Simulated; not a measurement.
## Single-point calculation of LaB6

LaB6 (Pm-3m, 7 atoms in the cell), computed with DFT r2SCAN, scalar-relativistic, plane waves, PAW, no spin polarisation.

The structure derives from an entry of the Crystallography Open Database. Figures and captions count atoms from 1; the log counts them from 0 in places.

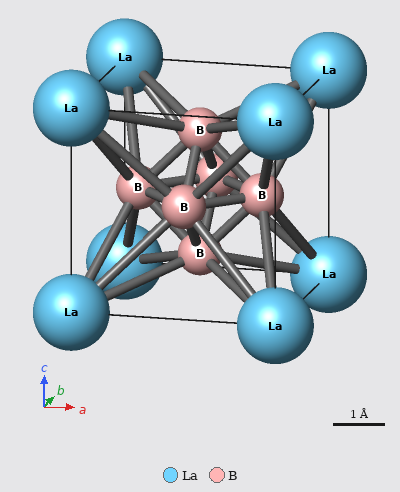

**Figure 1.** The structure (ball-and-stick view of the cell of the calculation, seen slightly off an axis). An atom can appear more than once, as a periodic image.

## The input
```yaml
crystal:
  lattice:
    - [4.157, 0.0, 0.0]
    - [0.0, 4.157, 0.0]
    - [0.0, 0.0, 4.157]
  atoms:
    - { symbol: La, position: [0.0, 0.0, 0.0] }
    - { symbol: B, position: [0.1975, 0.5, 0.5] }
    - { symbol: B, position: [0.5, 0.1975, 0.5] }
    - { symbol: B, position: [0.8025, 0.5, 0.5] }
    - { symbol: B, position: [0.5, 0.8025, 0.5] }
    - { symbol: B, position: [0.5, 0.5, 0.1975] }
    - { symbol: B, position: [0.5, 0.5, 0.8025] }
basis:
  ecutwfc: 500
  fft_grid_basis: typed
kpoints:
  mp_grid: { grid: [8, 8, 8] }
hamiltonian:
  xc: r2scan
  pseudopotentials: { kind: paw }
scf:
  occupations: { method: gaussian, width: 0.05 }
output:
  forces: true
  stress: true
  eigenvalues: true
  bader: true
  write_density: true
  volumetric_format: npy
```

Command:
```bash
dft run input.yaml --threads 2 --pin off --max-ram 4096MiB --backend cpu --events-out ev --progress --plain --runs-dir out
```

## What the program printed
```
Engine: dft, x86_64-unknown-linux-gnu
Pseudopotentials: kind: paw
Pseudopotential: La, paw, valence charge 11, recommended cutoff 500 eV (meta_gga), La.paw
Pseudopotential: B, paw, valence charge 3, recommended cutoff 500 eV (meta_gga), B.paw
Functional definition: r2SCAN
  parameter k0 = 0.174
  parameter k1 = 0.065
  parameter a1 = 4.9479
  exchange = r2scan_x(k0 = k0, k1 = k1, a1 = a1)
  correlation = r2scan_c
Crystal: 7 atoms, lattice volume = 71.836 Å³
Basis set: ecut = 500 eV, 1839 PW (Γ), exchange–correlation on 128×128×128 points (64 copies of the dense FFT grid, shifted against one another)
Bands: 22, of which v1, the nominal top of the filled ones, is band 15 counted from 1 (14 counted from 0)
Symmetry: 48 space group operations
Space group: Pm-3m (ITA 221), of the structure as read, at distance tolerance 4.2e-5 Å
k-points: 35 of 512
Non-local potential: La, projectors of the file, l = 0: 3, l = 1: 2, l = 2: 2, l = 3: 3
Non-local potential: B, projectors of the file, l = 0: 2, l = 1: 2, l = 2: 1
PAW form: soft (Blöchl's): semilocal exchange-correlation on the pseudo side does not see the compensation charge
PAW frozen core: La, regenerated for the run's functional (the file was generated under x = pbe(κ = 0.804, μ = 0.2195149727645171), c = pbe(β = 0.06672455060314922))
PAW frozen core: B, regenerated for the run's functional (the file was generated under x = pbe(κ = 0.804, μ = 0.2195149727645171), c = pbe(β = 0.06672455060314922))
PAW one-centre angular grid: La, 974 points (default); XC on 160 Gauss nodes
PAW one-centre angular grid: B, 302 points (default); XC on 160 Gauss nodes
Initial density: superposition of atomic densities (neutral atoms: chi_scale 0, normalization atom), corrected by the library's trained network
Initial wavefunctions: pseudopotential atomic-orbital guess
Functional: x = r2scan, c = r2scan; τ floored in thin density (d = 2e-4 eV/Å³)
SCF iter   1: F=—  HF=-7208.279374 eV  |F-HF|=—  |Δ(HF+E_count)|=         —  Δρ=1.02e-2  dr2=9.87e-2  dr2_τ=8.77e-1  ethr=1.77e-3  ⟨swp⟩=5.4  Hψ=3814  notcnv=0  defer=2
preconditioner: auto → Resta (q_TF=auto, 2.345 Å⁻¹)  ε∞=4.8  [insulator: Δε(μ)=0.117 eV  Ē_g=11.692 eV  σ=0.050 eV  W_gap=0.58  n_scr=18 (ndim 8)  ℏωp=22.8 eV  f_vac=0.000  D(μ)=0.87/eV (n_scr^D=0)  ε∞_Penn≈4.8]
SCF iter   2: F=—  HF=-7208.382979 eV  |F-HF|=—  |Δ(HF+E_count)|=   1.04e-1  Δρ=4.79e-3  dr2=1.50e-2  dr2_τ=1.09e-3  ethr=3.40e-4  ⟨swp⟩=3.3  Hψ=1962  notcnv=0  defer=48
SCF iter   3: F=—  HF=-7208.380217 eV  |F-HF|=—  |Δ(HF+E_count)|=   2.76e-3  Δρ=1.12e-3  dr2=4.75e-4  dr2_τ=3.56e-5  ethr=5.19e-5  ⟨swp⟩=3.1  Hψ=1610  notcnv=0  defer=13
automatic band count: iteration 3 solves 21 bands in place of 22: the levels show a gap, and the empty bands left out lie too high to hold charge; the band table lists the bands solved (type scf.n_extra_bands for more)
SCF iter   4: F=—  HF=-7208.380404 eV  |F-HF|=—  |Δ(HF+E_count)|=   1.87e-4  Δρ=3.57e-4  dr2=6.63e-5  dr2_τ=1.15e-6  ethr=1.64e-6  ⟨swp⟩=2.3  Hψ=1439  notcnv=0  defer=13
SCF iter   5: F=—  HF=-7208.380412 eV  |F-HF|=—  |Δ(HF+E_count)|=   8.60e-6  Δρ=9.97e-5  dr2=5.86e-6  dr2_τ=8.25e-8  ethr=2.29e-7  ⟨swp⟩=2.3  Hψ=1035  notcnv=0  defer=13
SCF iter   6: F=-7208.380414 eV  HF=-7208.380414 eV  |F-HF|=5.19e-9  |Δ(HF+E_count)|=   1.55e-6  Δρ=9.35e-6  dr2=3.59e-8  dr2_τ=1.81e-9  ethr=3.45e-10  ⟨swp⟩=7.1  Hψ=4225  notcnv=0
SCF 1 converged in 6 iterations: F = -7208.380414 eV  dr2 = 3.59e-8
  greatest PAW one-centre occupation: 0.965 electrons in one spin orbital (limit 2), on the La atom at site 0 (counted from 0), in its partial waves of l = 0
```

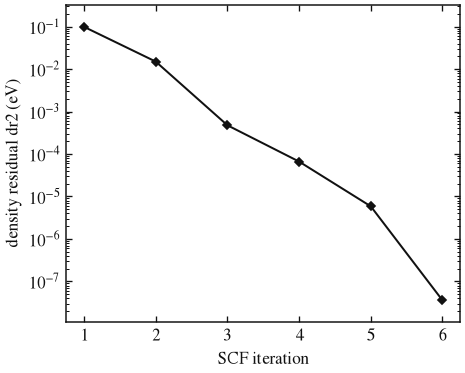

**Figure 2.** Convergence of the self-consistent field: density residual dr2 against the SCF iteration. The residual falls at every step.

```
SCF converged after 6 iterations
Free energy (F): -7208.380414 eV
Harris-Foulkes:  -7208.380414 eV  (|F-HF|=5.19e-9)
Internal energy: -7208.379228 eV  (E = F + TS)
E sigma→0 (E₀):  -7208.379821 eV
Entropy (-TS):   -0.001186 eV (-0.169 meV/atom)
Fermi energy:    12.184754 eV
--- Per-component energies (eV) ---
  E_band       = 35.433531
  E_kinetic    = 490.475576
  E_local      = -379.359243  (includes V_loc(G=0)·N_el)
  E_nonlocal   = 162.758707
  E_hartree    = 117.114244
  E_xc         = -323.205142
  E_vxc        = -411.179267  (∫ρ·V_xc dr)
  E_paw        = -5919.382343  (= ΣΔE_a)
  E_vpaw       = -81.261493  (= ΣTr[D̂ρ^β])
  E_aug_tail   = -0.000008  (compensation charges beyond the density's cutoff)
  E_vtau       = 19.768910  (kinetic-family band-sum trace: ∫τ·v_τ [+ j·A + Jᵃ·Aᵃ] dr)
  E_ewald      = -1356.738879
  E_core_change = -0.042140  (= ΣΔE_core)
  E_smearing   = -0.001186  (= −TS)
  E_closure    = 0.000000  (closes the sum)
  Σ components = -7208.380414   (vs F -7208.380414, Δ=0.00e0)
--- Forces (eV/Å), atoms counted from 1 ---
  atom   1  La    -0.00000000     0.00000000     0.00000000
  atom   2  B      0.68412226     0.00000000     0.00000000
  atom   3  B     -0.00000000     0.68412226     0.00000000
  atom   4  B     -0.68412226    -0.00000000     0.00000000
  atom   5  B      0.00000000    -0.68412226     0.00000000
  atom   6  B     -0.00000000     0.00000000     0.68412226
  atom   7  B      0.00000000     0.00000000    -0.68412226
  max |Σ_I F_I| component: 4.46e-16 eV/Å
--- Stress (GPa, compression-positive) ---
       -1.027977       0.000000       0.000000
        0.000000      -1.027977       0.000000
        0.000000       0.000000      -1.027977
  P = ⅓ Tr σ = -1.0280 GPa (-10.280 kbar)
--- Band table (eV; the first three rows and the last of 35) ---
  k-point 0: bands = ["-22.0758", "-5.3763", "-5.3763", "-5.3763", "-4.1663", "3.9353", "4.2532", "4.2532", "4.2532", "4.6538", "4.6538", "10.3800", "10.3800", "10.3800", "12.4453", "12.4453", "12.4453", "13.8669", "13.8669", "14.2952", "14.4637"]
  k-point 1: bands = ["-22.0721", "-5.5504", "-5.3642", "-5.3642", "-3.9753", "2.9806", "4.2486", "4.2486", "4.3353", "4.7131", "5.7531", "9.9004", "9.9004", "10.4331", "11.7360", "12.9810", "12.9810", "13.9316", "14.2429", "14.3134", "14.4821"]
  k-point 2: bands = ["-22.0631", "-5.8644", "-5.3347", "-5.3347", "-3.6016", "1.9333", "4.2330", "4.2330", "4.5798", "4.8687", "7.1422", "9.2036", "9.2036", "10.5701", "10.7222", "13.6495", "13.6495", "13.9951", "14.3783", "14.4656", "14.5358"]
  k-point 34: bands = ["-22.0029", "-5.6484", "-5.6484", "-5.6484", "-3.1689", "1.4866", "1.4866", "1.4866", "7.2269", "7.2269", "7.2269", "9.7244", "9.7244", "9.7244", "13.9284", "14.1929", "14.1929", "14.1929", "14.2279", "14.2279", "14.2279"]
--- Bader charges: 7 sites ---
  site symbol  charge [e]  shift [e]
     0     La      1.7615     0.0000
     1      B     -0.2936     0.0000
     2      B     -0.2936     0.0000
     3      B     -0.2936     0.0000
     4      B     -0.2936     0.0000
     5      B     -0.2936     0.0000
     6      B     -0.2936     0.0000
  estimated error of the sums over rays = 2.4e-4 e
```

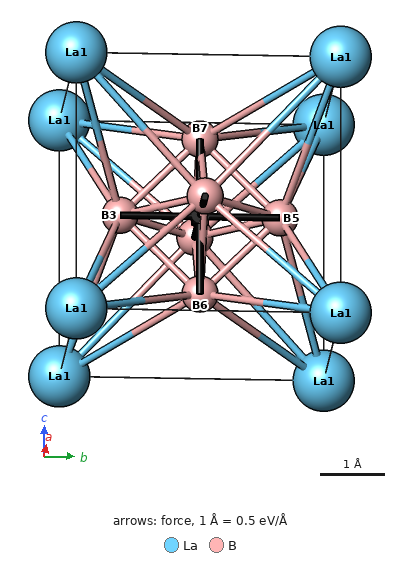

**Figure 3.** Forces on the atoms as black arrows (ball-and-stick view of the cell of the calculation, seen at an oblique angle; atoms are numbered from 1 in the order of the input). The largest act on all 6 B atoms (0.68 eV/Å). The geometry is not a stationary point of this energy.

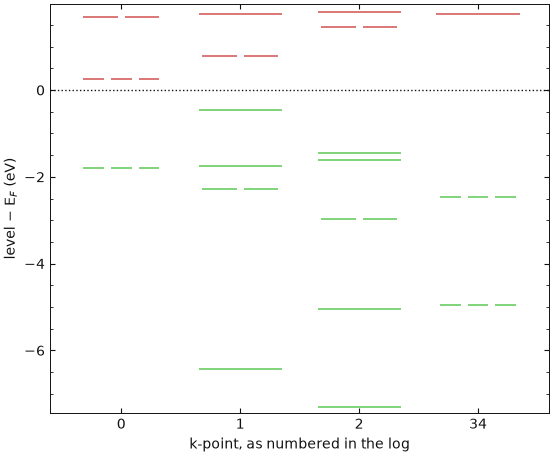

**Figure 4.** Kohn–Sham levels near the Fermi level (dotted) at the few k-points that the log prints; levels within 0.02 eV of each other stand side by side. The system is metallic on the full mesh.

## Summary

| quantity | value |
| --- | --- |
| outcome | converged |
| space group (tolerance 0.01 Å) | Pm-3m (221) |
| electrons treated | 29 |
| free energy | −7208.3804 eV |
| Fermi energy | 12.185 eV |
| gap on the k-point mesh | none (metallic) |
| pressure | −1.03 GPa |
| largest force (length of the vector) | 0.684 eV/Å |
| hardware | 2 threads of Intel Xeon @ 2.50GHz (Skylake/Cascade Lake), 189 GiB of memory available, shared host |
| wall time | 52 s (CPU time 1.7 min) |
| peak memory | 0.55 GiB |
